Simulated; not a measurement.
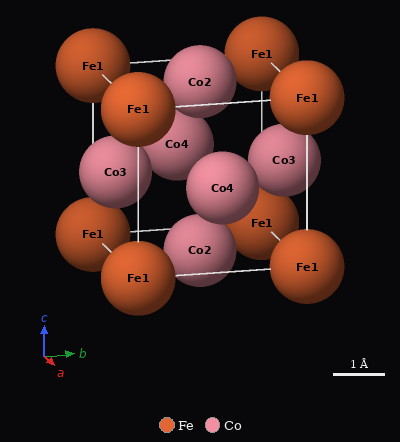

Figure 1. The structure as given in the input (spheres-only view of the cell of the calculation, seen slightly off an axis; atoms are numbered from 1 in the order of the input).

# FeCo3: geometry relaxation (part 1 of 2)

- system: FeCo3 (4 atoms in the cell)
- method: DFT PBEsol, scalar-relativistic, plane waves, PAW, spin-polarised

The structure derives from a Materials Project entry. It belongs to a series of runs on one base structure; here: cell and atoms relaxed tightly for response. Figures and captions count atoms from 1; the log counts them from 0 in places.

**Log**
```
Engine: dft, x86_64-unknown-linux-gnu
Pseudopotentials: kind: paw
Pseudopotential: Fe, paw, valence charge 16, recommended cutoff 420 eV (normal), Fe.paw
Pseudopotential: Co, paw, valence charge 17, recommended cutoff 420 eV (normal), Co.paw
Functional definition: PBEsol
  exchange = pbesol_x
  correlation = pbesol_c
Crystal: 4 atoms, lattice volume = 42.423 Å³
Basis set: ecut = 420 eV, 799 PW (Γ), exchange–correlation on 48×48×48 points (8 copies of the dense FFT grid, shifted against one another)
Bands: 46, of which v1, the nominal top of the filled ones, is band 34 counted from 1 (33 counted from 0)
Symmetry: 48 space group operations
Space group: Pm-3m (ITA 221), of the structure as read, at distance tolerance 3.5e-5 Å
Magnetic group: BNS 221.92 (UNI 1594), of the structure as read, at distance tolerance 3.5e-5 Å
k-points: 84 of 1728
Non-local potential: Fe, projectors of the file, l = 0: 3, l = 1: 2, l = 2: 3, l = 3: 1
Non-local potential: Co, projectors of the file, l = 0: 3, l = 1: 2, l = 2: 3, l = 3: 1
PAW form: soft (Blöchl's): semilocal exchange-correlation on the pseudo side does not see the compensation charge
PAW frozen core: Fe, regenerated for the run's functional, and the local potential with it (the file was generated under x = pbe(κ = 0.804, μ = 0.2195149727645171), c = pbe(β = 0.06672455060314922))
PAW frozen core: Co, regenerated for the run's functional, and the local potential with it (the file was generated under x = pbe(κ = 0.804, μ = 0.2195149727645171), c = pbe(β = 0.06672455060314922))
PAW one-centre angular grid: Fe, 590 points (default); XC on 64 Gauss nodes
PAW one-centre angular grid: Co, 590 points (default); XC on 64 Gauss nodes
Initial density: superposition of atomic densities (chi_scale 0.1, normalization cell)
Starting moments: Σ|m| = 8.11 μB on 4 of 4 sites
Initial wavefunctions: pseudopotential atomic-orbital guess
Functional: x = pbesol(κ = 0.804, μ = 0.12345679012345678), c = pbesol(β = 0.046)
SCF iter   1: F=—  HF=-19727.299720 eV  |F-HF|=—  |Δ(HF+E_count)|=         —  Δρ=1.01e-1 (↑6.51e-2 ↓1.01e-1)  dr2=6.58e0  dr2_m=2.22e-1  M=7.318 μB ∫|m|=7.519 μB  β_m=0.30  ethr=3.10e-3  ⟨swp⟩=5.2  Hψ=24314  notcnv=0  defer=92
Mixer restart at iter 1: flushing history
preconditioner: auto → Kerker (q_TF=auto, 2.944 Å⁻¹)  [metal: Δε(μ)=0.006 eV  Ē_g=9.142 eV  σ=0.200 eV  W_gap=0.02  n_scr=18 (ndim 8)  ℏωp=33.7 eV  f_vac=0.000  D(μ)=5.08/eV (n_scr^D=80)]
spin=Collinear: Kerker preconditioning applied to the charge; magnetization (m = ρ↑ − ρ↓) channel mixes plain (no charge-response kernel on spin).
SCF iter   2: F=—  HF=-19725.067516 eV  |F-HF|=—  |Δ(HF+E_count)|=    2.23e0  Δρ=4.26e-2 (↑1.38e-2 ↓4.26e-2)  dr2=5.46e-1  dr2_m=2.21e-1  M=7.459 μB ∫|m|=7.706 μB  β_m=0.36  ethr=3.10e-3  ⟨swp⟩=2.2  Hψ=13337  notcnv=0  defer=757
SCF iter   3: F=—  HF=-19726.200389 eV  |F-HF|=—  |Δ(HF+E_count)|=    1.13e0  Δρ=2.05e-2 (↑2.05e-2 ↓1.46e-2)  dr2=3.58e-2  dr2_m=9.67e-2  M=7.439 μB ∫|m|=7.753 μB  β_m=0.59  ethr=8.15e-4  ⟨swp⟩=1.7  Hψ=8837  notcnv=0  defer=757
SCF iter   4: F=—  HF=-19727.513080 eV  |F-HF|=—  |Δ(HF+E_count)|=         —  Δρ=1.56e-2 (↑1.39e-2 ↓1.56e-2)  dr2=1.96e-1  dr2_m=7.82e-3  M=7.255 μB ∫|m|=7.653 μB  β_m=0.59  ethr=5.34e-5  ⟨swp⟩=2.0  Hψ=14853  notcnv=0  defer=761
Mixer restart at iter 4: flushing history
SCF iter   5: F=—  HF=-19727.734659 eV  |F-HF|=—  |Δ(HF+E_count)|=   2.22e-1  Δρ=5.82e-3 (↑5.82e-3 ↓4.11e-3)  dr2=1.32e-2  dr2_m=3.57e-3  M=7.189 μB ∫|m|=7.610 μB  β_m=0.60  ethr=5.34e-5  ⟨swp⟩=2.0  Hψ=15179  notcnv=0  defer=729
SCF iter   6: F=—  HF=-19727.760389 eV  |F-HF|=—  |Δ(HF+E_count)|=   2.57e-2  Δρ=7.16e-3 (↑4.12e-3 ↓7.16e-3)  dr2=3.90e-2  dr2_m=1.63e-3  M=7.163 μB ∫|m|=7.598 μB  β_m=0.72  ethr=1.98e-5  ⟨swp⟩=2.0  Hψ=14474  notcnv=0  defer=744
SCF iter   7: F=—  HF=-19727.767568 eV  |F-HF|=—  |Δ(HF+E_count)|=   7.18e-3  Δρ=3.94e-3 (↑2.40e-3 ↓3.94e-3)  dr2=8.46e-3  dr2_m=3.97e-4  M=7.124 μB ∫|m|=7.577 μB  β_m=0.71  ethr=1.98e-5  ⟨swp⟩=2.0  Hψ=14123  notcnv=0  defer=613
SCF iter   8: F=—  HF=-19727.771823 eV  |F-HF|=—  |Δ(HF+E_count)|=   4.26e-3  Δρ=2.41e-3 (↑2.28e-3 ↓2.41e-3)  dr2=3.66e-3  dr2_m=3.51e-4  M=7.122 μB ∫|m|=7.572 μB  β_m=0.84  ethr=1.26e-5  ⟨swp⟩=2.0  Hψ=10386  notcnv=0  defer=542
SCF iter   9: F=—  HF=-19727.772078 eV  |F-HF|=—  |Δ(HF+E_count)|=   2.55e-4  Δρ=7.50e-4 (↑7.50e-4 ↓7.28e-4)  dr2=6.81e-4  dr2_m=3.23e-6  M=7.135 μB ∫|m|=7.583 μB  β_m=0.84  ethr=5.46e-6  ⟨swp⟩=2.0  Hψ=13402  notcnv=0  defer=667
SCF iter  10: F=—  HF=-19727.772074 eV  |F-HF|=—  |Δ(HF+E_count)|=   3.90e-6  Δρ=2.42e-4 (↑7.41e-5 ↓2.42e-4)  dr2=2.15e-5  dr2_m=5.35e-6  M=7.129 μB ∫|m|=7.578 μB  β_m=0.85  ethr=1.02e-6  ⟨swp⟩=2.0  Hψ=10168  notcnv=0  defer=611
SCF iter  11: F=—  HF=-19727.772083 eV  |F-HF|=—  |Δ(HF+E_count)|=   8.18e-6  Δρ=1.78e-4 (↑8.03e-5 ↓1.78e-4)  dr2=1.81e-5  dr2_m=2.22e-6  M=7.128 μB ∫|m|=7.577 μB  β_m=0.93  ethr=3.21e-8  ⟨swp⟩=2.1  Hψ=10161  notcnv=0  defer=607
SCF iter  12: F=—  HF=-19727.772084 eV  |F-HF|=—  |Δ(HF+E_count)|=   1.85e-6  Δρ=3.09e-5 (↑1.89e-5 ↓3.09e-5)  dr2=3.98e-7  dr2_m=1.56e-7  M=7.128 μB ∫|m|=7.577 μB  β_m=0.96  ethr=2.71e-8  ⟨swp⟩=1.6  Hψ=9038  notcnv=0  defer=609
SCF iter  13: F=—  HF=-19727.772084 eV  |F-HF|=—  |Δ(HF+E_count)|=   9.80e-9  Δρ=1.54e-5 (↑6.08e-6 ↓1.54e-5)  dr2=1.43e-7  dr2_m=1.04e-8  M=7.128 μB ∫|m|=7.577 μB  β_m=0.92  ethr=5.94e-10  ⟨swp⟩=2.0  Hψ=12789  notcnv=0  defer=611
SCF iter  14: F=—  HF=-19727.772084 eV  |F-HF|=—  |Δ(HF+E_count)|=   7.52e-9  Δρ=1.98e-6 (↑1.98e-6 ↓1.08e-6)  dr2=1.97e-9  dr2_m=1.43e-10  M=7.128 μB ∫|m|=7.577 μB  β_m=0.94  ethr=2.13e-10  ⟨swp⟩=2.1  Hψ=9765  notcnv=0  defer=611
SCF iter  15: F=-19727.772084 eV  HF=-19727.772084 eV  |F-HF|=6.29e-10  |Δ(HF+E_count)|=  6.62e-10  Δρ=1.03e-6 (↑5.01e-7 ↓1.03e-6)  dr2=6.19e-10  dr2_m=4.16e-11  M=7.128 μB ∫|m|=7.577 μB  ethr=2.93e-12  ⟨swp⟩=6.0  Hψ=28241  notcnv=0
SCF 1 converged in 15 iterations: F = -19727.772084 eV  dr2 = 6.19e-10
  greatest PAW one-centre occupation: 1.002 electrons in one spin orbital (limit 2), on the Fe atom at site 0 (counted from 0), in its partial waves of l = 1
relax step   1: F+E_penalty+E_count = -19727.77208440 eV  Δ(F+E_penalty+E_count) = +0.000e0 eV  max|allowed force component| = 1.135e-28 eV/Å  Δτ_max = 0.0000 Å  P = -0.125 GPa  Ω = 42.423 Å³  (15 SCF iters, dr2 threshold 1.00e-7 eV, accepted)
Crystal: 4 atoms, lattice volume = 42.411 Å³
Initial density: handed on by an earlier stage of this run
Starting moments: Σ|m| = 8.11 μB on 4 of 4 sites; this step starts from the density that it was given
Initial wavefunctions: those handed on with the density
iter 1 solved again at ethr=5.10e-9 eV; its pass at ethr=3.10e-3 eV (dr2=3.42e-6 eV) is discarded
SCF iter   1: F=—  HF=-19727.772106 eV  |F-HF|=—  |Δ(HF+E_count)|=         —  Δρ=1.23e-4 (↑1.23e-4 ↓3.22e-5)  dr2=4.02e-6  dr2_m=1.68e-6  M=7.127 μB ∫|m|=7.575 μB  β_m=0.65  ethr=5.10e-9  ⟨swp⟩=2.0  Hψ=29897  notcnv=0
preconditioner: auto → none  [metal: Δε(μ)=0.009 eV  Ē_g=9.412 eV  σ=0.200 eV  W_gap=0.03  n_scr=6 (ndim 8)  ℏωp=33.7 eV  f_vac=0.000  D(μ)=4.35/eV (n_scr^D=56)]
SCF iter   2: F=—  HF=-19727.772106 eV  |F-HF|=—  |Δ(HF+E_count)|=   1.61e-7  Δρ=9.58e-5 (↑9.58e-5 ↓7.12e-5)  dr2=5.83e-6  dr2_m=7.40e-8  M=7.127 μB ∫|m|=7.576 μB  β_m=0.33  ethr=5.10e-9  ⟨swp⟩=2.0  Hψ=13497  notcnv=0
SCF iter   3: F=—  HF=-19727.772105 eV  |F-HF|=—  |Δ(HF+E_count)|=   1.38e-6  Δρ=2.52e-5 (↑2.04e-5 ↓2.52e-5)  dr2=1.04e-8  dr2_m=1.93e-7  M=7.127 μB ∫|m|=7.575 μB  β_m=0.61  ethr=5.10e-9  ⟨swp⟩=2.9  Hψ=14211  notcnv=0
SCF iter   4: F=—  HF=-19727.772105 eV  |F-HF|=—  |Δ(HF+E_count)|=   6.97e-7  Δρ=1.44e-5 (↑9.75e-6 ↓1.44e-5)  dr2=1.21e-7  dr2_m=1.67e-8  M=7.127 μB ∫|m|=7.575 μB  β_m=0.66  ethr=1.56e-11  ⟨swp⟩=2.4  Hψ=13788  notcnv=0
SCF iter   5: F=—  HF=-19727.772106 eV  |F-HF|=—  |Δ(HF+E_count)|=   1.34e-7  Δρ=1.22e-5 (↑1.22e-5 ↓4.57e-6)  dr2=8.19e-8  dr2_m=7.68e-9  M=7.127 μB ∫|m|=7.575 μB  β_m=0.57  ethr=1.56e-11  ⟨swp⟩=2.4  Hψ=13691  notcnv=0
SCF iter   6: F=—  HF=-19727.772106 eV  |F-HF|=—  |Δ(HF+E_count)|=   6.16e-9  Δρ=2.34e-6 (↑2.34e-6 ↓5.49e-7)  dr2=1.00e-9  dr2_m=5.77e-10  M=7.127 μB ∫|m|=7.575 μB  β_m=0.74  ethr=1.56e-11  ⟨swp⟩=2.0  Hψ=12960  notcnv=0
SCF iter   7: F=-19727.772106 eV  HF=-19727.772106 eV  |F-HF|=1.94e-9  |Δ(HF+E_count)|=  2.73e-10  Δρ=2.07e-6 (↑4.46e-7 ↓2.07e-6)  dr2=2.13e-9  dr2_m=4.27e-10  M=7.126 μB ∫|m|=7.575 μB  ethr=1.50e-12  ⟨swp⟩=1.1  Hψ=18599  notcnv=0
SCF 2 converged in 7 iterations: F = -19727.772106 eV  dr2 = 2.13e-9
relax step   2: F+E_penalty+E_count = -19727.77210553 eV  Δ(F+E_penalty+E_count) = -2.113e-5 eV  max|allowed force component| = 2.183e-29 eV/Å  Δτ_max = 0.0000 Å  P = -0.061 GPa  Ω = 42.411 Å³  energy of the carried Pulay correction = +1.408e-5 eV  (7 SCF iters, dr2 threshold 3.89e-8 eV, accepted)
Crystal: 4 atoms, lattice volume = 42.399 Å³
iter 1 solved again at ethr=4.74e-9 eV; its pass at ethr=3.10e-3 eV (dr2=3.17e-6 eV) is discarded
SCF iter   1: F=—  HF=-19727.772122 eV  |F-HF|=—  |Δ(HF+E_count)|=         —  Δρ=1.19e-4 (↑1.19e-4 ↓3.08e-5)  dr2=3.72e-6  dr2_m=1.58e-6  M=7.125 μB ∫|m|=7.573 μB  β_m=0.65  ethr=4.74e-9  ⟨swp⟩=2.0  Hψ=29898  notcnv=0
preconditioner: auto → none  [metal: Δε(μ)=0.009 eV  Ē_g=9.415 eV  σ=0.200 eV  W_gap=0.03  n_scr=6 (ndim 8)  ℏωp=33.7 eV  f_vac=0.000  D(μ)=4.36/eV (n_scr^D=56)]
SCF iter   2: F=—  HF=-19727.772122 eV  |F-HF|=—  |Δ(HF+E_count)|=   1.48e-7  Δρ=9.20e-5 (↑9.20e-5 ↓6.87e-5)  dr2=5.40e-6  dr2_m=6.84e-8  M=7.126 μB ∫|m|=7.574 μB  β_m=0.33  ethr=4.74e-9  ⟨swp⟩=2.0  Hψ=13494  notcnv=0
SCF iter   3: F=—  HF=-19727.772121 eV  |F-HF|=—  |Δ(HF+E_count)|=   1.27e-6  Δρ=2.44e-5 (↑1.99e-5 ↓2.44e-5)  dr2=9.07e-9  dr2_m=1.83e-7  M=7.125 μB ∫|m|=7.573 μB  β_m=0.61  ethr=4.74e-9  ⟨swp⟩=2.9  Hψ=14143  notcnv=0
SCF iter   4: F=—  HF=-19727.772121 eV  |F-HF|=—  |Δ(HF+E_count)|=   6.59e-7  Δρ=1.38e-5 (↑8.83e-6 ↓1.38e-5)  dr2=1.07e-7  dr2_m=1.48e-8  M=7.125 μB ∫|m|=7.573 μB  β_m=0.68  ethr=1.35e-11  ⟨swp⟩=2.4  Hψ=13873  notcnv=0
SCF iter   5: F=—  HF=-19727.772121 eV  |F-HF|=—  |Δ(HF+E_count)|=   1.34e-7  Δρ=1.29e-5 (↑1.29e-5 ↓4.50e-6)  dr2=8.96e-8  dr2_m=8.12e-9  M=7.125 μB ∫|m|=7.573 μB  β_m=0.56  ethr=1.35e-11  ⟨swp⟩=2.5  Hψ=13989  notcnv=0
SCF iter   6: F=—  HF=-19727.772121 eV  |F-HF|=—  |Δ(HF+E_count)|=   1.53e-9  Δρ=2.14e-6 (↑2.14e-6 ↓5.69e-7)  dr2=8.06e-10  dr2_m=4.75e-10  M=7.125 μB ∫|m|=7.573 μB  β_m=0.74  ethr=1.35e-11  ⟨swp⟩=2.0  Hψ=12964  notcnv=0
SCF iter   7: F=-19727.772121 eV  HF=-19727.772121 eV  |F-HF|=6.11e-10  |Δ(HF+E_count)|=  1.24e-10  Δρ=1.29e-6 (↑3.85e-7 ↓1.29e-6)  dr2=6.89e-10  dr2_m=2.10e-10  M=7.125 μB ∫|m|=7.573 μB  ethr=1.20e-12  ⟨swp⟩=1.7  Hψ=20483  notcnv=0
SCF 3 converged in 7 iterations: F = -19727.772121 eV  dr2 = 6.89e-10
relax step   3: F+E_penalty+E_count = -19727.77212135 eV  Δ(F+E_penalty+E_count) = -1.582e-5 eV  max|allowed force component| = 2.140e-28 eV/Å  Δτ_max = 0.0000 Å  P = -0.000 GPa  Ω = 42.399 Å³  energy of the carried Pulay correction = +2.765e-5 eV  (7 SCF iters, dr2 threshold 9.38e-9 eV, accepted)
Initial wavefunctions: pseudopotential atomic-orbital guess (no wavefunctions were taken with the density)
iter 1 solved again at ethr=4.30e-9 eV; its pass at ethr=3.10e-3 eV (dr2=2.88e-6 eV) is discarded
SCF iter   1: F=—  HF=-19727.772109 eV  |F-HF|=—  |Δ(HF+E_count)|=         —  Δρ=1.74e-6 (↑1.28e-6 ↓1.74e-6)  dr2=1.40e-9  dr2_m=1.53e-10  M=7.125 μB ∫|m|=7.573 μB  β_m=0.65  ethr=4.30e-9  ⟨swp⟩=4.0  Hψ=51428  notcnv=0
preconditioner: auto → none  [metal: Δε(μ)=0.009 eV  Ē_g=9.415 eV  σ=0.200 eV  W_gap=0.03  n_scr=6 (ndim 8)  ℏωp=33.7 eV  f_vac=0.000  D(μ)=4.35/eV (n_scr^D=56)]
SCF iter   2: F=—  HF=-19727.772109 eV  |F-HF|=—  |Δ(HF+E_count)|=   8.88e-9  Δρ=1.78e-6 (↑1.78e-6 ↓3.61e-7)  dr2=9.48e-10  dr2_m=2.52e-10  M=7.125 μB ∫|m|=7.573 μB  β_m=0.41  ethr=2.09e-12  ⟨swp⟩=2.4  Hψ=13743  notcnv=0
SCF iter   3: F=—  HF=-19727.772109 eV  |F-HF|=—  |Δ(HF+E_count)|=  2.58e-10  Δρ=6.01e-7 (↑1.91e-7 ↓6.01e-7)  dr2=6.35e-11  dr2_m=2.89e-11  M=7.125 μB ∫|m|=7.573 μB  β_m=0.48  ethr=1.41e-12  ⟨swp⟩=2.2  Hψ=12340  notcnv=0
SCF iter   4: F=—  HF=-19727.772109 eV  |F-HF|=—  |Δ(HF+E_count)|=  5.46e-11  Δρ=1.20e-7 (↑1.04e-7 ↓1.20e-7)  dr2=1.60e-12  dr2_m=3.72e-12  M=7.125 μB ∫|m|=7.573 μB  β_m=0.56  ethr=1.00e-12  ⟨swp⟩=1.0  Hψ=7728  notcnv=0
SCF iter   5: F=—  HF=-19727.772109 eV  |F-HF|=—  |Δ(HF+E_count)|=  3.64e-11  Δρ=9.67e-8 (↑9.67e-8 ↓4.62e-8)  dr2=5.91e-12  dr2_m=4.08e-13  M=7.125 μB ∫|m|=7.573 μB  β_m=0.50  ethr=1.00e-12  ⟨swp⟩=1.0  Hψ=7728  notcnv=0
SCF iter   6: F=—  HF=-19727.772109 eV  |F-HF|=—  |Δ(HF+E_count)|=  7.28e-12  Δρ=4.67e-8 (↑4.58e-8 ↓4.67e-8)  dr2=2.42e-12  dr2_m=4.55e-14  M=7.125 μB ∫|m|=7.573 μB  β_m=0.69  ethr=1.00e-12  ⟨swp⟩=1.0  Hψ=7728  notcnv=0
SCF iter   7: F=—  HF=-19727.772109 eV  |F-HF|=—  |Δ(HF+E_count)|=  7.28e-12  Δρ=2.30e-8 (↑1.46e-8 ↓2.30e-8)  dr2=1.02e-13  dr2_m=1.16e-13  M=7.125 μB ∫|m|=7.573 μB  β_m=0.85  ethr=1.00e-12  ⟨swp⟩=1.0  Hψ=7728  notcnv=0
SCF iter   8: F=-19727.772109 eV  HF=-19727.772109 eV  |F-HF|=7.28e-12  |Δ(HF+E_count)|=  7.28e-12  Δρ=3.43e-8 (↑1.99e-8 ↓3.43e-8)  dr2=9.93e-13  dr2_m=9.20e-14  M=7.125 μB ∫|m|=7.573 μB  ethr=1.00e-12  ⟨swp⟩=3.2  Hψ=26225  notcnv=0
SCF 4 converged in 8 iterations: F = -19727.772109 eV  dr2 = 9.93e-13
relax step   4: F+E_penalty+E_count = -19727.77210867 eV  Δ(F+E_penalty+E_count) = +1.268e-5 eV  max|allowed force component| = 2.530e-28 eV/Å  Δτ_max = 0.0000 Å  P = -0.002 GPa  Ω = 42.399 Å³  stress off target by 1.71e-3 GPa  SCF on the basis re-selected at this cell (its energy is not comparable with the rows above)  (8 SCF iters)
```

Timing: the PBEsol cell relaxation behind this (4 atoms in its input) took 36 s (wall time) on 2 threads of virtual AMD Turin (Zen 5), with a peak memory of 0.59 GiB. Launch command: `dft run input.yaml --threads 2 --pin off --max-ram 6144MiB --backend cpu --events-out ev --progress --plain --runs-dir out`. The host was shared, and the program was a development build.
